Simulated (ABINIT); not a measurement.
# Quasiparticle gap of Mg2Si (Fm-3m) in ABINIT, part 2 of 3

Wanted: ground state, empty states, screening and self-energy for Mg2Si (Fm-3m).

ABINIT 10.8.3; PBE and many-body steps on it, plane waves. Known limits of the many-body steps: not at the basis limit; mesh may overstate the screening; coarse k mesh.

So far. Step 2 (Ground state): The gap is indirect, with the least direct gap 1.66 eV higher.

## (3) Bands along the symmetry lines

Level of this step: DFT, PBE, plane waves, norm-conserving pseudopotentials (ABINIT).

The cheap functional maps the bands first; the places of the edges decide which points the dearer methods must see.

The input, run.abi:

```
acell 3*1.0 Angstrom
rprim 
  -0.000000000000 3.175000000000 3.175000000000
  3.175000000000 -0.000000000000 3.175000000000
  3.175000000000 3.175000000000 -0.000000000000
ntypat 2
znucl 12 14
natom 3
typat 1 1 2
xred 
  0.250000000000 0.250000000000 0.250000000000
  0.750000000000 0.750000000000 0.750000000000
  0.000000000000 0.000000000000 0.000000000000
pp_dirpath "pseudos"
pseudos "Mg.upf, Si.upf"
ecut 38
iscf -2
irdden 1
kptopt 0
nkpt 50
kpt 
  0.00000000 0.00000000 0.00000000
  0.06250000 0.00000000 0.06250000
  0.12500000 0.00000000 0.12500000
  0.18750000 0.00000000 0.18750000
  0.25000000 0.00000000 0.25000000
  0.31250000 0.00000000 0.31250000
  0.37500000 0.00000000 0.37500000
  0.43750000 0.00000000 0.43750000
  0.50000000 0.00000000 0.50000000
  0.51562500 0.03125000 0.51562500
  0.53125000 0.06250000 0.53125000
  0.54687500 0.09375000 0.54687500
  0.56250000 0.12500000 0.56250000
  0.57812500 0.15625000 0.57812500
  0.59375000 0.18750000 0.59375000
  0.60937500 0.21875000 0.60937500
  0.62500000 0.25000000 0.62500000
  0.37500000 0.37500000 0.75000000
  0.32812500 0.32812500 0.65625000
  0.28125000 0.28125000 0.56250000
  0.23437500 0.23437500 0.46875000
  0.18750000 0.18750000 0.37500000
  0.14062500 0.14062500 0.28125000
  0.09375000 0.09375000 0.18750000
  0.04687500 0.04687500 0.09375000
  0.00000000 0.00000000 0.00000000
  0.06250000 0.06250000 0.06250000
  0.12500000 0.12500000 0.12500000
  0.18750000 0.18750000 0.18750000
  0.25000000 0.25000000 0.25000000
  0.31250000 0.31250000 0.31250000
  0.37500000 0.37500000 0.37500000
  0.43750000 0.43750000 0.43750000
  0.50000000 0.50000000 0.50000000
  0.50000000 0.46875000 0.53125000
  0.50000000 0.43750000 0.56250000
  0.50000000 0.40625000 0.59375000
  0.50000000 0.37500000 0.62500000
  0.50000000 0.34375000 0.65625000
  0.50000000 0.31250000 0.68750000
  0.50000000 0.28125000 0.71875000
  0.50000000 0.25000000 0.75000000
  0.50000000 0.21875000 0.71875000
  0.50000000 0.18750000 0.68750000
  0.50000000 0.15625000 0.65625000
  0.50000000 0.12500000 0.62500000
  0.50000000 0.09375000 0.59375000
  0.50000000 0.06250000 0.56250000
  0.50000000 0.03125000 0.53125000
  0.50000000 0.00000000 0.50000000
istwfk *1
nband 19
nbdbuf 2
tolwfr 1e-08
nstep 40
prtwf 0
prtvol 0
indata_prefix "in"
outdata_prefix "out"
tmpdata_prefix "tmp"
```

Started as:

```
OMP_NUM_THREADS=1 mpirun -n 4 abinit run.abi > log
```

Numbers of over 12 decimals in the logs are rounded to 6 here.

The program printed:

```text
.Version 10.8.3 of ABINIT. v10.8.2 released Aug 2026.

 Symmetries : space group Fm -3 m (#225); Bravais cF (face-center cubic)
[... echo of the input left out ...]
== DATASET  1 ==================================================================
-   mpi_nproc: 4, omp_nthreads: 1 (-1 if OMP is not activated)

--- !DatasetInfo
iteration_state: {dtset: 1, }
dimensions: {natom: 3, nkpt: 50, mband: 19, nsppol: 1, nspinor: 1, nspden: 1, mpw: 4909, }
cutoff_energies: {ecut:  38.0, pawecutdg:  -1.0, }
electrons: {nelect:   2.40000000E+01, charge:   0.00000000E+00, occopt:   1.00000000E+00, tsmear:   1.00000000E-02, }

 Real(R)+Recip(G) space primitive vectors, cartesian coordinates (Bohr,Bohr^-1):
 R(1)=  0.0000000  5.9998804  5.9998804  G(1)= -0.0833350  0.0833350  0.0833350
 R(2)=  5.9998804  0.0000000  5.9998804  G(2)=  0.0833350 -0.0833350  0.0833350
 R(3)=  5.9998804  5.9998804  0.0000000  G(3)=  0.0833350  0.0833350 -0.0833350
 Unit cell volume ucvol=  4.3197418E+02 bohr^3
 Angles (23,13,12)=  6.00000000E+01  6.00000000E+01  6.00000000E+01 degrees

 getcut: wavevector=  0.0000  0.0000  0.0000  ngfft=  48  48  48
         ecut(hartree)=     38.000   => boxcut(ratio)=   2.03858

--- Pseudopotential description ------------------------------------------------
- Mg Generated using ONCVPSP code by D. R. Hamann
- 12.00000  10.00000  171031                  znucl, zion, pspdat
12 -101130 1 -1 1510                          pspcod,pspxc,lmax,lloc,mmax
     nproj     2     2     0
  pspatm : epsatm=    9.22893308
         --- l  ekb(1:nproj) -->
             0    2.250005   -0.808630
             1   -6.469357   -2.503313
 pspatm: atomic psp has been read  and splines computed

- Si Generated using ONCVPSP code by D. R. Hamann
- 14.00000   4.00000  171031                  znucl, zion, pspdat
12 -101130 2 -1 1510                          pspcod,pspxc,lmax,lloc,mmax
     nproj     2     2     2
  pspatm : epsatm=    9.34321561
         --- l  ekb(1:nproj) -->
             0    5.168965    0.829883
[...]
pspatm: atomic psp has been read  and splines computed

--------------------------------------------------------------------------------

================================================================================
 prteigrs : about to open file out_EIG
 Non-SCF case, kpt    1 (  0.00000  0.00000  0.00000), residuals and eigenvalues=
  2.82E-09  4.71E-09  7.72E-10  2.64E-09  5.81E-09  1.37E-09  3.16E-09  6.85E-09
  2.23E-09  1.63E-09  6.77E-09  5.27E-09  7.30E-09  1.52E-09  2.74E-09  3.07E-09
[...]
-2.6410E+00 -2.6409E+00 -1.4200E+00 -1.4200E+00 -1.4200E+00 -1.4195E+00
 -1.4195E+00 -1.4195E+00 -1.8403E-01  1.5113E-01  1.5113E-01  1.5113E-01
  2.1953E-01  2.4535E-01  2.4535E-01  2.4535E-01  3.5959E-01  3.5959E-01
  3.8915E-01
 Non-SCF case, kpt    2 (  0.06250  0.00000  0.06250), residuals and eigenvalues=
  2.61E-09  4.21E-09  2.08E-09  3.65E-09  3.04E-09  4.01E-09  5.77E-09  2.37E-09
[...]
3.9846E-01
 Non-SCF case, kpt    3 (  0.12500  0.00000  0.12500), residuals and eigenvalues=
[...]
4.2985E-01
[...]
Non-SCF case, kpt   49 (  0.50000  0.03125  0.53125), residuals and eigenvalues=
[...]
4.7995E-01
 Non-SCF case, kpt   50 (  0.50000  0.00000  0.50000), residuals and eigenvalues=
[...]
-1.4195E+00 -1.4194E+00 -1.1089E-01 -1.1992E-02  7.9562E-02  7.9562E-02
  1.5858E-01  1.6609E-01  4.4282E-01  4.4282E-01  4.6018E-01  4.6018E-01
  4.7538E-01

--- !ResultsGS
iteration_state: {dtset: 1, }
comment   : Summary of ground state results
lattice_vectors:
- [ -0.0000000,   5.9998804,   5.9998804, ]
- [  5.9998804,  -0.0000000,   5.9998804, ]
- [  5.9998804,   5.9998804,  -0.0000000, ]
lattice_lengths: [   8.48511,    8.48511,    8.48511, ]
lattice_angles: [ 60.000,  60.000,  60.000, ] # degrees, (23, 13, 12)
lattice_volume:   4.3197418E+02
convergence: {deltae:  0.000E+00, res2:  0.000E+00, residm:  9.983E-09, diffor:  0.000E+00, }
etotal    :  -1.23040071E+02
entropy   :   0.00000000E+00
fermie    :   1.51128634E-01
cartesian_stress_tensor: null
pressure_GPa: null
xred      :
- [  2.5000E-01,   2.5000E-01,   2.5000E-01, Mg]
- [  7.5000E-01,   7.5000E-01,   7.5000E-01, Mg]
- [  0.0000E+00,   0.0000E+00,   0.0000E+00, Si]
cartesian_forces: null
force_length_stats: {min: null, max: null, mean: null, }

 Integrated electronic density in atomic spheres:
 ------------------------------------------------
 Atom  Sphere_radius  Integrated_density
[...]
================================================================================

 ----iterations are completed or convergence reached----

 Mean square residual over all n,k,spin=   41.649E-10; max=  99.828E-10
 reduced coordinates (array xred) for    3 atoms
[...]
cartesian coordinates (angstrom) at end:
    1      1.587500     1.587500     1.587500
    2      4.762500     4.762500     4.762500
    3      0.000000     0.000000     0.000000
 length scales=  1.889726125908  1.889726125908  1.889726125908 bohr
              =  1.000000000000  1.000000000000  1.000000000000 angstroms
 prteigrs : about to open file out_EIG
 Eigenvalues (hartree) for nkpt=  50  k points:
 kpt#   1, nband= 19, wtk=  1.00000, kpt=  0.0000  0.0000  0.0000 (reduced coord)
[...]
kpt#   2, nband= 19, wtk=  1.00000, kpt=  0.0625  0.0000  0.0625 (reduced coord)
[...]
kpt#   3, nband= 19, wtk=  1.00000, kpt=  0.1250  0.0000  0.1250 (reduced coord)
[...]
kpt#  49, nband= 19, wtk=  1.00000, kpt=  0.5000  0.0313  0.5313 (reduced coord)
[...]
0.44354    0.46027    0.47995
 kpt#  50, nband= 19, wtk=  1.00000, kpt=  0.5000  0.0000  0.5000 (reduced coord)
  -2.64096   -2.64092   -1.42018   -1.42010   -1.42010   -1.41945   -1.41945   -1.41940
  -0.11089   -0.01199    0.07956    0.07956    0.15858    0.16609    0.44282    0.44282
   0.46018    0.46018    0.47538

== END DATASET(S) ==============================================================
================================================================================

 -outvars: echo values of variables after computation  --------
            nband          19
             nkpt          50
          spgroup         225
 [... the other variables as echoed above ...]

 Calculation completed.
```

The job ended after 13 s (4 MPI ranks of Intel Xeon 6975P-C (Granite Rapids), shared host; peak memory 0.37 GiB).

This step gave:

| Item | Value |
| --- | --- |
| gap | 0.2027 eV |
| k of the valence top | 0, 0, 0 |
| k of the conduction bottom | 0.5, 0, 0.5 |
| least direct gap | 1.861 eV |

The gap is 0.203 eV, as in the run before at this level.

Electronic bands along the path, in eV, zero at the top of the highest filled band:

```csv
point,band 9,band 10,band 11,band 12,band 13,band 14,band 15,band 16
Γ,-9.12,0.00,0.00,0.00,1.86,2.56,2.56,2.56
X,-7.13,-4.44,-1.95,-1.95,0.20,0.41,7.94,7.94
U,-7.15,-4.01,-3.44,-1.63,0.70,2.98,5.86,6.08
jump to K,-7.15,-4.01,-3.44,-1.63,0.70,2.98,5.86,6.08
Γ,-9.12,0.00,0.00,0.00,1.86,2.56,2.56,2.56
L,-7.69,-4.76,-0.70,-0.70,1.25,2.55,2.55,5.01
W,-7.08,-3.60,-3.60,-2.66,2.67,3.57,3.57,3.90
X,-7.13,-4.44,-1.95,-1.95,0.20,0.41,7.94,7.94
```

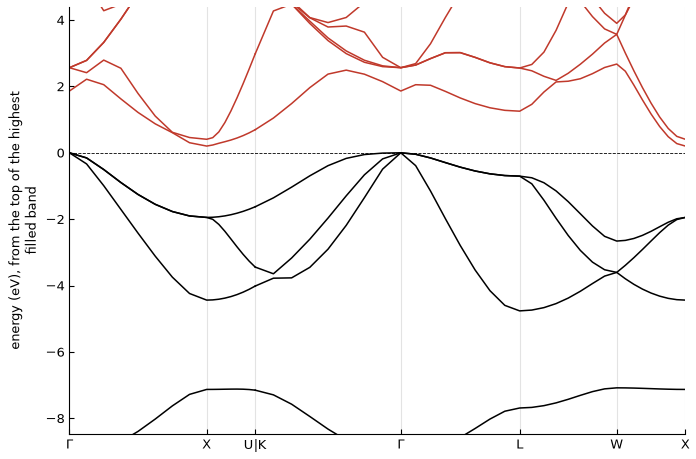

Electronic bands along the path; lines of filled and empty bands in two colours.

## (4) Empty states on the mesh, 4×4×4 mesh, 165 bands

The sums over transitions need many empty states on a uniform mesh; this step solves for them.

The input, run.abi:

```
acell 3*1.0 Angstrom
rprim 
  -0.000000000000 3.175000000000 3.175000000000
  3.175000000000 -0.000000000000 3.175000000000
  3.175000000000 3.175000000000 -0.000000000000
ntypat 2
znucl 12 14
natom 3
typat 1 1 2
xred 
  0.250000000000 0.250000000000 0.250000000000
  0.750000000000 0.750000000000 0.750000000000
  0.000000000000 0.000000000000 0.000000000000
pp_dirpath "pseudos"
pseudos "Mg.upf, Si.upf"
ecut 38
ngkpt 4 4 4
nshiftk 1
shiftk 0 0 0
kptopt 1
chksymbreak 0
irdden 1
istwfk *1
nband 165
prtvol 0
optdriver 6
gwr_task "HDIAGO"
paral_kgb 0
occopt 1
indata_prefix "in"
outdata_prefix "out"
tmpdata_prefix "tmp"
```

The program printed:

```text
[banner, memory and clock lines left out]
.Version 10.8.3 of ABINIT. v10.8.2 released Aug 2026.

 Symmetries : space group Fm -3 m (#225); Bravais cF (face-center cubic)
[... echo of the input left out ...]
== DATASET  1 ==================================================================
-   mpi_nproc: 4, omp_nthreads: 1 (-1 if OMP is not activated)

--- !DatasetInfo
iteration_state: {dtset: 1, }
dimensions: {natom: 3, nkpt: 8, mband: 165, nsppol: 1, nspinor: 1, nspden: 1, mpw: 4909, }
cutoff_energies: {ecut:  38.0, pawecutdg:  -1.0, }
electrons: {nelect:   2.40000000E+01, charge:   0.00000000E+00, occopt:   1.00000000E+00, tsmear:   1.00000000E-02, }

.Using double precision arithmetic; gwpc =  8

- Reading GS density from: in_DEN

--- Pseudopotential description ------------------------------------------------
- Mg Generated using ONCVPSP code by D. R. Hamann
- 12.00000  10.00000  171031                  znucl, zion, pspdat
12 -101130 1 -1 1510                          pspcod,pspxc,lmax,lloc,mmax
     nproj     2     2     0
  pspatm : epsatm=    9.22893308
         --- l  ekb(1:nproj) -->
             0    2.250005   -0.808630
             1   -6.469357   -2.503313
 pspatm: atomic psp has been read  and splines computed

- Si Generated using ONCVPSP code by D. R. Hamann
- 14.00000   4.00000  171031                  znucl, zion, pspdat
12 -101130 2 -1 1510                          pspcod,pspxc,lmax,lloc,mmax
     nproj     2     2     2
  pspatm : epsatm=    9.34321561
         --- l  ekb(1:nproj) -->
             0    5.168965    0.829883
             1    2.571282    0.578307
             2   -2.427311   -0.488097
 pspatm: atomic psp has been read  and splines computed

   6.67225963E+02                                ecore*ucvol(ha*bohr**3)

 Total charge density [el/Bohr^3]
)     Maximum=    3.3929E+00  at reduced coord.    0.7292    0.7708    0.7917
)     Minimum=    1.5886E-03  at reduced coord.    0.0000    0.0000    0.0000
   Integrated=    2.4000E+01

 === KS gaps after direct diagonalization ===
 Indirect band gap semiconductor
 Fundamental gap:     0.203 (eV)
   VBM:     4.112 (eV) at k: [ 0.0000E+00,  0.0000E+00,  0.0000E+00]
   CBM:     4.315 (eV) at k: [ 5.0000E-01,  5.0000E-01,  0.0000E+00]
 Direct gap:         1.861 (eV) at k: [ 0.0000E+00,  0.0000E+00,  0.0000E+00]

== END DATASET(S) ==============================================================

 -outvars: echo values of variables after computation  --------
           etotal      0.0000000000E+00
            nband         165
             nkpt           8
          spgroup         225
 [... the other variables as echoed above ...]

 Calculation completed.
```

Run time: 2.5 min. Hardware: 4 MPI ranks; peak memory 5.3 GiB; 9.8 min of CPU time.

Numbers from this step:

```yaml
gap: 0.2028 eV
k_of_the_valence_top: 0, 0, 0
k_of_the_conduction_bottom: 0.5, 0.5, 0
least_direct_gap: 1.861 eV
k_points_computed: 8
lowest_point_of_the_top_converged_band_above_the_valence_top: 89.2123 eV
```

On this mesh the gap is 0.203 eV.

## (5) Screening, 4×4×4 mesh, 157 bands, screening to 163.3 eV

The RPA dielectric matrix is built and inverted for each q.

This step: RPA screening on PBE, plane waves, norm-conserving pseudopotentials.

run.abi: that of step 4 with these lines changed.

```diff
@@ -21,10 +21,11 @@
 chksymbreak 0
-irdden 1
 istwfk *1
-nband 165
-prtvol 0
-optdriver 6
-gwr_task "HDIAGO"
-paral_kgb 0
 occopt 1
+irdwfk 1
+optdriver 3
+nband 157
+ecuteps 6
+inclvkb 2
+awtr 1
+symchi 1
 indata_prefix "in"
```

The program printed:

```text
.Version 10.8.3 of ABINIT. v10.8.2 released Aug 2026.

 Symmetries : space group Fm -3 m (#225); Bravais cF (face-center cubic)
[... echo of the input left out ...]
== DATASET  1 ==================================================================
-   mpi_nproc: 4, omp_nthreads: 1 (-1 if OMP is not activated)

--- !DatasetInfo
iteration_state: {dtset: 1, }
dimensions: {natom: 3, nkpt: 8, mband: 157, nsppol: 1, nspinor: 1, nspden: 1, mpw: 4909, }
cutoff_energies: {ecut:  38.0, pawecutdg:  -1.0, }
electrons: {nelect:   2.40000000E+01, charge:   0.00000000E+00, occopt:   1.00000000E+00, tsmear:   1.00000000E-02, }

 SCREENING: Calculation of the susceptibility and dielectric matrices

 Based on a program developped by R.W. Godby, V. Olevano, G. Onida, and L. Reining.
 Incorporated in ABINIT by V. Olevano, G.-M. Rignanese, and M. Torrent.
.Using double precision arithmetic ; gwpc =  8

[... cell and pseudopotentials left out ...]
--------------------------------------------------------------------------------

 ==== K-mesh for the wavefunctions ====
 Number of points in the irreducible wedge :     8
[... list of points left out ...]
 Together with 48 symmetry operations and time-reversal symmetry
 yields    64 points in the full Brillouin Zone.

 ==== Q-mesh for the screening function ====
 Number of points in the irreducible wedge :     8
[... list of points left out ...]
 Together with 48 symmetry operations and time-reversal symmetry
 yields    64 points in the full Brillouin Zone.

 setmesh: FFT mesh size selected  =    36x   36x   36
          total number of points  =        46656

 vcoul_init : cutoff-mode = AUXILIARY_FUNCTION
 q-points for optical limit:   1
     1)      0.000010    0.000020    0.000030

- screening: taking advantage of time-reversal symmetry
- Maximum band index for partially occupied states nbvw = 12
- Remaining bands to be divided among processors   nbcw = 145
- Number of bands treated by each node ~36

 Number of electrons calculated from density =   24.0000; Expected =   24.0000
 average of density, n =  0.055559
 r_s =    1.6257
 omega_plasma =   22.7370 [eV]

 calculating chi0 at frequencies [eV] :
  1    0.000000E+00    0.000000E+00
  2    0.000000E+00    2.273696E+01

--------------------------------------------------------------------------------
  q-point number  1        q = ( 0.000000, 0.000000, 0.000000) [r.l.u.]
--------------------------------------------------------------------------------
[... chi0 elements left out ...]
 For q-point:  0.000010 0.000020 0.000030
  dielectric constant =  27.7146
  dielectric constant without local fields =  31.6002

  Average fulfillment of the sum rule on Im[epsilon] for q-point    1 :     62.09  [%]
[... wings left out ...]
  q-point number  2        q = ( 0.250000, 0.000000, 0.000000) [r.l.u.]
--------------------------------------------------------------------------------
[... chi0 elements left out ...]
  Average fulfillment of the sum rule on Im[epsilon] for q-point    2 :     67.95  [%]

 [... 6 further q-points ...]
```

Elapsed: 86 s, on 4 MPI ranks; peak memory 1.7 GiB.

This step gave:

```yaml
eps_infinity_with_local_fields_on_this_mesh_along_the_program_s_q_direction: 27.71
the_same_without_local_fields: 31.60
plasma_frequency: 22.74 eV
plane_waves_in_the_screening_matrix: 307
```

Local fields lower ε∞ by 12 %.

[end of part 2 of 3]

[Paths, hosts, dates, memory and timing lines, banners, echoed tables and standing remarks are left out of the program output.]

[Logs are printed without paths, hosts, clocks, repeated set-up lines and the standing remarks that a program may print on its own settings, such as how far it seeks lower states.]

[Runs of the session that timed out or met a known fault of the program may be left out.]

[Hosts, paths, dates, database ids (printed as entryN), source tags and the programs' standing remarks are cut or masked in the printed files.]

[G0W0 gaps are taken among the corrected bands and points alone; a level outside them can change the order at an edge.]

[Where the unnamed code stands beside ABINIT at settings called matched, ABINIT's density can come from a denser mesh and the files from another edition; pairs whose starting gaps differed by over 0.03 eV were left out, so agreement reads better than it is.]
